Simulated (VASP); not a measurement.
# Electron bands of HgS

Metacinnabar (HgS), cubic, space group F4̄3m (No. 216), a = 5.852 Å. The bands below were computed with TB-mBJ and spin–orbit coupling in VASP (a plane-wave cutoff of 350 eV and 6 × 6 × 6 k-points). Dots are the computed points. Zero is the top of the valence band.

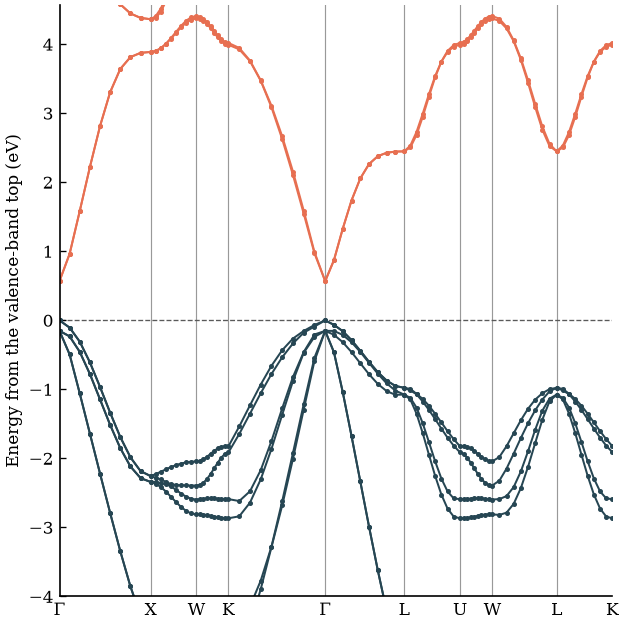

Both band edges lie at Γ on this path. The gap is 0.57 eV and direct on this path, to within 0.01 eV.

Measured cost: 3.5 min on 4 MPI ranks of AMD EPYC 7R43 (Zen 3), shared host (VASP, SCF and bands, TB-mBJ, spin-orbit, HgS, 2 atoms, k-mesh 6×6×6, cutoff 350 eV).
